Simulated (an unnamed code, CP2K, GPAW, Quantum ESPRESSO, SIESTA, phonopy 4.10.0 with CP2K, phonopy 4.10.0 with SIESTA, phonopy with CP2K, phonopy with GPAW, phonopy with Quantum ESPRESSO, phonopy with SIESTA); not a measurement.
# Zr (Zirconium): modes at Γ in several programs, part 2 of 2

Is this structure of Zr (Zirconium) stable at the zone centre, and do the programs agree?

Quantum ESPRESSO 7.5; DFT PBE, plane waves, GBRV ultrasoft pseudopotentials (first level; the others are named where they enter).

So far, highest optical zone-centre mode (no LO-TO term) (cm⁻¹): step 5 (from forces to phonons, Quantum ESPRESSO PBE (own cell)) 154; step 7 (force constants by phonopy, GPAW PBE) 153.

**9. Displaced cells, SIESTA PBE DZP**

Strictly confined atomic orbitals (DZP) keep the basis small; forces then carry an error of the basis and a ripple from the real-space grid.

This step: DFT PBE, numerical atomic orbitals (DZP), PseudoDojo norm-conserving pseudopotentials converted to PSML (SIESTA 5.4.2).

forces.py

```python
import os
import numpy as np
from ase.io import read, write
from ase.units import Rydberg
from ase.calculators.siesta import Siesta
from ase.calculators.siesta.parameters import Species
from glob import glob

def calculator(label):
    return Siesta(label='siesta', directory=label, command='mpirun -n 4 siesta < PREFIX.fdf > PREFIX.out', xc='PBE', basis_set='DZP',
                  energy_shift=0.01 * Rydberg, mesh_cutoff=800 * Rydberg, spin='non-polarized', pseudo_path=os.path.abspath('pseudo'), symlink_pseudos=True,
                  species=[Species(symbol=e, basis_set='DZP', pseudopotential=e + '.psml') for e in ['Zr']],
                  fdf_arguments={'kgrid.MonkhorstPack': ['15 0 0 0.0', '0 15 0 0.0', '0 0 8 0.0'], 'SCF.DM.Tolerance': 1e-6, 'MaxSCFIterations': 200, 'SCF.MustConverge': True,
                                 'ElectronicTemperature': '0.1 eV', 'SCF.Mixer.Weight': 0.2, 'SCF.Mixer.History': 8, 'Diag.ParallelOverK': True,
                                 'Grid.CellSampling': ['0.5 0.5 0.0', '0.5 0.0 0.5', '0.0 0.5 0.5']})

forces = []
for name in sorted(glob('POSCAR-*')):
    atoms = read(name, format='vasp')
    atoms.calc = calculator(name.replace('POSCAR', 'disp'))
    forces.append(atoms.get_forces())
    print(name, 'energy', round(atoms.get_potential_energy(), 6), 'eV  largest force', round(float(abs(forces[-1]).max()), 5), 'eV/A', flush=True)
np.save('forces.npy', np.array(forces))
```

POSCAR

```
Zr
 1.0000000000000000
     3.2300898942798812    0.0000000000000000    0.0000000000000000
    -1.6150449221399406    2.7973399193875257    0.0000000000000000
     0.0000000000000000    0.0000000000000000    5.1778239999999984
 Zr 
   2
Direct
  0.3333333333333334  0.6666666666666666  0.2500000000000000
  0.6666666666666667  0.3333333333333333  0.7500000000000001
```

displace.py

```python
import phonopy
from phonopy.interface.calculator import read_crystal_structure, write_supercells_with_displacements

cell, info = read_crystal_structure('POSCAR', interface_mode='vasp')
ph = phonopy.Phonopy(cell, supercell_matrix=[1, 1, 1], primitive_matrix='P')
ph.generate_displacements(distance=0.03)
write_supercells_with_displacements('vasp', ph.supercell, ph.supercells_with_displacements)
ph.save('phonopy_disp.yaml')
print(len(ph.supercells_with_displacements), 'displaced supercells of', len(ph.supercell), 'atoms')
```

Launch:

```bash
> python displace.py
> python forces.py
```

Log:

```text
POSCAR-001 energy -2753.612986 eV  largest force 0.11834 eV/A
```

Worked out from the results:

- net force left over, by displaced cell: 2.10e-4 eV/Å

The largest force component is 0.12 eV/Å.

**10. Force constants by phonopy, SIESTA PBE DZP**

phonons.py

```python
import numpy as np
import phonopy

ph = phonopy.load('phonopy_disp.yaml', produce_fc=False, is_nac=False)
f = np.load('forces.npy')
ph.forces = f - f.mean(axis=1, keepdims=True)
ph.produce_force_constants()
ph.symmetrize_force_constants()
ph.run_qpoints([[0, 0, 0]])
print('THz', np.round(ph.qpoints.frequencies[0], 3))
ph.set_irreps([0, 0, 0], degeneracy_tolerance=0.05)
ph.show_irreps()
```

Launch:

```bash
> python phonons.py
```

Log:

```text
THz [-0.     0.     0.     2.203  2.203  4.991]

-------------------------------
  Irreducible representations
-------------------------------
q-point: [0. 0. 0.]
Point group: 6/mmm
Point group at q-point: 6/mmm

Original rotation matrices:

     1         2         3         4         5         6
 --------  --------  --------  --------  --------  --------
  1  0  0  -1  0  0   1 -1  0  -1  1  0   0 -1  0   0  1  0
  0  1  0   0 -1  0   1  0  0  -1  0  0   1 -1  0  -1  1  0
  0  0  1   0  0 -1   0  0  1   0  0 -1   0  0  1   0  0 -1

     7         8         9        10        11        12
 --------  --------  --------  --------  --------  --------
[...]
13        14        15        16        17        18
 --------  --------  --------  --------  --------  --------
[...]
19        20        21        22        23        24
[...]
Transformation matrix:

 1.000 -0.000  0.000
 0.000  1.000  0.000
 0.000  0.000  1.000

Rotation matrices after transformation matrix:

     E         i        C6        S3        C3        S6
[...]
C2        sgh       C3        S6        C6        S3
[...]
C2''       sgv       C2'       sgd      C2''       sgv
 --------  --------  --------  --------  --------  --------
[...]
C2'       sgd      C2''       sgv       C2'       sgd
 --------  --------  --------  --------  --------  --------
[...]
1  0  0  -1  0  0   1 -1  0  -1  1  0   0 -1  0   0  1  0
  0  0 -1   0  0  1   0  0 -1   0  0  1   0  0 -1   0  0  1

Character table:

  1 (  -0.000): Not found. Try adjusting tolerance value in IRREPS.
    ( 3,   0.0) ( 3, 180.0) ( 2,   0.0) ( 2, 180.0) ( 0,   0.0) ( 0,   0.0)
    ( 1, 180.0) ( 1,   0.0) ( 0,   0.0) ( 0,   0.0) ( 2,   0.0) ( 2, 180.0)
    ( 1, 180.0) ( 1,   0.0) ( 1, 180.0) ( 1,   0.0) ( 1, 180.0) ( 1,   0.0)
[...]
4 (   2.203): E2g
[...]
6 (   4.991): B1g
[...]
( 1, 180.0) ( 1, 180.0) ( 1,   0.0) ( 1,   0.0) ( 1, 180.0) ( 1, 180.0)
    ( 1,   0.0) ( 1,   0.0) ( 1, 180.0) ( 1, 180.0) ( 1,   0.0) ( 1,   0.0)
```

Worked out from the results:

| Quantity | Value |
| --- | --- |
| highest optical zone-centre mode (no LO-TO term) | 166.5 cm⁻¹ |
| lowest optical zone-centre mode | 73.5 cm⁻¹ |

No LO-TO term; unit eigenvectors of the mass-weighted matrix. Modes at Γ:

| mode | frequency (cm⁻¹) |
| --- | --- |
| 1 | 0.0 |
| 2 | 0.0 |
| 3 | 0.0 |
| 4 | 73.5 |
| 5 | 73.5 |
| 6 | 166.5 |

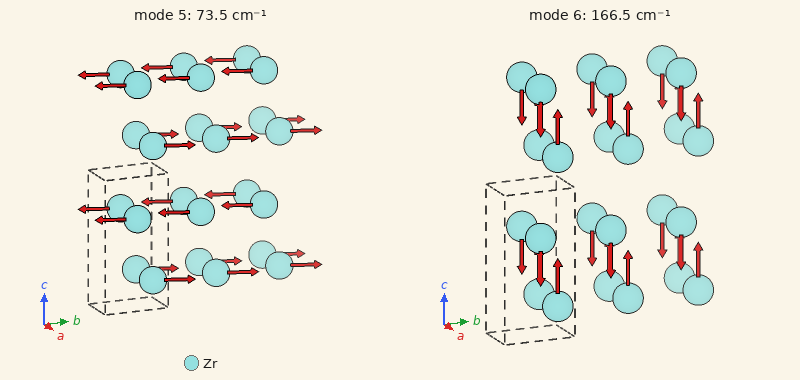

Displacement patterns of modes 5 and 6 at Γ; arrows are exaggerated. 2×3×2 cells are drawn.

The highest optical mode goes from 154 cm⁻¹ in the first level to 166 cm⁻¹ in the same cell.

**11. Side by side: Quantum ESPRESSO PBE GBRV ultrasoft 40 (own cell) and SIESTA PBE DZP**

Modes are paired by rank here, not by symmetry.

Worked out from the results:

```yaml
root_mean_square_difference: 7.46 cm⁻¹
largest_difference: 12.21 cm⁻¹
```

Mode numbers are those of the first run; the acoustic modes at Γ are left out. Frequencies side by side, by row:

| q (reciprocal lattice) | mode | Quantum ESPRESSO PBE GBRV ultrasoft 40 (own cell) (cm⁻¹) | SIESTA PBE DZP (cm⁻¹) |
| --- | --- | --- | --- |
| 0 0 0 | 4 | 70.51 | 73.5 |
| 0 0 0 | 5 | 70.51 | 73.5 |
| 0 0 0 | 6 | 154.3 | 166.5 |

The largest difference on the solved modes is 12.2 cm⁻¹, 7.9 % of the first level's highest frequency, between 154 and 166 cm⁻¹ as paired by rank.

**12. Displaced cells, CP2K GFN1-xTB**

Extended tight binding keeps a minimal basis and fitted matrix elements, to save cost against DFT; its parameters were fitted to molecules.

This step: GFN1-xTB tight binding, periodic (CP2K 2026.2).

forces.py

```python
import os
import numpy as np
from ase.io import read, write
from ase.calculators.cp2k import CP2K
from glob import glob

INP = '''&FORCE_EVAL
 &DFT
  &QS
   METHOD xTB
   EPS_DEFAULT 1E-12
   &XTB
    GFN_TYPE 1
    DO_EWALD T
    CHECK_ATOMIC_CHARGES F
   &END
  &END
  &POISSON
   &EWALD
    EWALD_TYPE SPME
    ALPHA 1.0
    GMAX 75
   &END
  &END
  &KPOINTS
   SCHEME MONKHORST-PACK 15 15 8
   GAMMA_CENTERED T
  &END
  &SCF
   EPS_SCF 1E-6
   SCF_GUESS ATOMIC
   ADDED_MOS 8
   &DIAGONALIZATION
   &END
   &MIXING
    METHOD BROYDEN_MIXING
    ALPHA 0.2
    NBUFFER 10
   &END
   &SMEAR
    METHOD FERMI_DIRAC
    ELECTRONIC_TEMPERATURE 1160
   &END
  &END
 &END
&END'''

def calculator(label):
    return CP2K(command='mpirun -n 4 cp2k.psmp -s', label=label, xc=None, basis_set=None, basis_set_file=None, potential_file=None,
                pseudo_potential=None, cutoff=None, max_scf=200, poisson_solver=None, stress_tensor=False, print_level='MEDIUM', inp=INP)

forces = []
for name in sorted(glob('POSCAR-*')):
    atoms = read(name, format='vasp')
    atoms.calc = calculator(name.replace('POSCAR', 'disp'))
    forces.append(atoms.get_forces())
    print(name, 'energy', round(atoms.get_potential_energy(), 6), 'eV  largest force', round(float(abs(forces[-1]).max()), 5), 'eV/A', flush=True)
    atoms.calc.close()
np.save('forces.npy', np.array(forces))
```

POSCAR is that of step 9.

displace.py is that of step 9.

Launch:

```bash
> python displace.py
> python forces.py
```

Log:

```text
POSCAR-001 energy -80.395766 eV  largest force 0.28617 eV/A
```

Worked out from the results:

```
net force left over, by displaced cell : 0 eV/Å
```

The largest force component is 0.29 eV/Å.

**13. From forces to phonons, CP2K GFN1-xTB**

phonons.py is that of step 10.

Launch:

```bash
> python phonons.py
```

Log:

```text
THz [0.    0.    0.    3.372 3.372 7.762]

-------------------------------
  Irreducible representations
-------------------------------
q-point: [0. 0. 0.]
Point group: 6/mmm
Point group at q-point: 6/mmm

Original rotation matrices:

     1         2         3         4         5         6
 --------  --------  --------  --------  --------  --------
  1  0  0  -1  0  0   1 -1  0  -1  1  0   0 -1  0   0  1  0
  0  1  0   0 -1  0   1  0  0  -1  0  0   1 -1  0  -1  1  0
  0  0  1   0  0 -1   0  0  1   0  0 -1   0  0  1   0  0 -1

     7         8         9        10        11        12
 --------  --------  --------  --------  --------  --------
[...]
13        14        15        16        17        18
 --------  --------  --------  --------  --------  --------
[...]
19        20        21        22        23        24
[...]
Transformation matrix:

 1.000 -0.000  0.000
 0.000  1.000  0.000
 0.000  0.000  1.000

Rotation matrices after transformation matrix:

     E         i        C6        S3        C3        S6
[...]
C2        sgh       C3        S6        C6        S3
[...]
C2''       sgv       C2'       sgd      C2''       sgv
 --------  --------  --------  --------  --------  --------
[...]
C2'       sgd      C2''       sgv       C2'       sgd
 --------  --------  --------  --------  --------  --------
[...]
1  0  0  -1  0  0   1 -1  0  -1  1  0   0 -1  0   0  1  0
  0  0 -1   0  0  1   0  0 -1   0  0  1   0  0 -1   0  0  1

Character table:

  1 (  -0.000): Not found. Try adjusting tolerance value in IRREPS.
    ( 3,   0.0) ( 3, 180.0) ( 2,   0.0) ( 2, 180.0) ( 0,   0.0) ( 0,   0.0)
    ( 1, 180.0) ( 1,   0.0) ( 0,   0.0) ( 0,   0.0) ( 2,   0.0) ( 2, 180.0)
    ( 1, 180.0) ( 1,   0.0) ( 1, 180.0) ( 1,   0.0) ( 1, 180.0) ( 1,   0.0)
[...]
4 (   3.372): E2g
[...]
6 (   7.762): B1g
[...]
( 1, 180.0) ( 1, 180.0) ( 1,   0.0) ( 1,   0.0) ( 1, 180.0) ( 1, 180.0)
    ( 1,   0.0) ( 1,   0.0) ( 1, 180.0) ( 1, 180.0) ( 1,   0.0) ( 1,   0.0)
```

Worked out from the results:

| Quantity | Value |
| --- | --- |
| highest optical zone-centre mode (no LO-TO term) | 258.9 cm⁻¹ |
| lowest optical zone-centre mode | 112.5 cm⁻¹ |

No LO-TO term; unit eigenvectors of the mass-weighted matrix. Modes at Γ:

| mode | frequency (cm⁻¹) |
| --- | --- |
| 1 | 0.0 |
| 2 | 0.0 |
| 3 | 0.0 |
| 4 | 112.5 |
| 5 | 112.5 |
| 6 | 258.9 |

The highest optical mode goes from 154 cm⁻¹ in the first level to 259 cm⁻¹ in the same cell, which was relaxed with PBE and not with GFN1-xTB.

**14. The two compared: Quantum ESPRESSO PBE GBRV ultrasoft 40 (own cell) and CP2K GFN1-xTB**

Modes are paired by rank here, not by symmetry.

Numbers from this step:

```
root-mean-square difference : 69.45 cm⁻¹
largest difference          : 104.6 cm⁻¹
```

Mode numbers are those of the first run; the acoustic modes at Γ are left out. Frequencies side by side, by row:

| q (reciprocal lattice) | mode | Quantum ESPRESSO PBE GBRV ultrasoft 40 (own cell) (cm⁻¹) | CP2K GFN1-xTB (cm⁻¹) |
| --- | --- | --- | --- |
| 0 0 0 | 4 | 70.51 | 112.5 |
| 0 0 0 | 5 | 70.51 | 112.5 |
| 0 0 0 | 6 | 154.3 | 258.9 |

The largest difference on the solved modes is 104.6 cm⁻¹, 68 % of the first level's highest frequency, between 154 and 259 cm⁻¹ as paired by rank.

**15. All levels side by side**

Results are set side by side.

Optical modes at the zone centre, no LO-TO term. Levels:

| level | volume (Å³/atom) | highest (cm⁻¹) | median (cm⁻¹) | lowest optical (cm⁻¹) | imaginary modes |
| --- | --- | --- | --- | --- | --- |
| Quantum ESPRESSO PBE GBRV ultrasoft 40 (own cell) | 23.39 | 154.3 | 70.5 | 70.5 | 0 |
| GPAW PBE 500 | 23.39 | 153.1 | 70.9 | 70.9 | 0 |
| SIESTA PBE DZP | 23.39 | 166.5 | 73.5 | 73.5 | 0 |
| CP2K GFN1-xTB | 23.39 | 258.9 | 112.5 | 112.5 | 0 |

The highest mode spans 153.1 to 258.9 cm⁻¹ over the rows.

**16. Outcome**

```yaml
space_group_after_relaxation: P6_3/mmc
highest_and_lowest_optical_mode_quantum_espresso_pbe_gbrv_ultrasoft_40_own_cell: 154 and 70 cm⁻¹
highest_and_lowest_optical_mode_gpaw_pbe_500: 153 and 71 cm⁻¹
highest_and_lowest_optical_mode_siesta_pbe_dzp: 166 and 74 cm⁻¹
highest_and_lowest_optical_mode_cp2k_gfn1_xtb: 259 and 112 cm⁻¹
highest_optical_zone_centre_mode_no_lo_to_term_first_level: 154.3 cm⁻¹
```

**Reading.** With Quantum ESPRESSO PBE the optical modes of Zr (Zirconium) at the zone centre run from 71 to 154 cm⁻¹, so it is stable at Γ. In the first level's cell, GPAW PBE 500 misses Quantum ESPRESSO PBE GBRV ultrasoft 40 by 0.51 %, and CP2K GFN1-xTB, the farthest, misses it by 45 % of its highest frequency (root mean square). Of the further levels GPAW PBE 500 and SIESTA PBE DZP stand closest, 5.2 % apart by the same measure. Where modes are paired by rank, a crossing of modes can hide larger changes than these shares show. No row of the table has an imaginary mode at the zone centre; other wavevectors were not solved. Fitted and semiempirical models are trusted only near the systems that they were fitted to. These are harmonic frequencies at zero temperature: anharmonic shifts and linewidths and thermal expansion are left out. In a metal the frequencies hang on the k mesh and the smearing, most of all near Kohn anomalies. The electrons are smeared by 0.0999611 and 0.1 eV in the forces, which acts like an electron temperature; in a metal or semimetal, modes can move by several per cent with it and with the k mesh.

[Host names and launcher messages were left out of these logs when they were recorded.]

[Logs are printed without paths, hosts, clocks, repeated set-up lines and the standing remarks that a program may print on its own settings, such as how far it seeks lower states.]

[Hosts, paths, dates, database ids (printed as entryN), source tags and the programs' standing remarks are cut or masked in the printed files.]
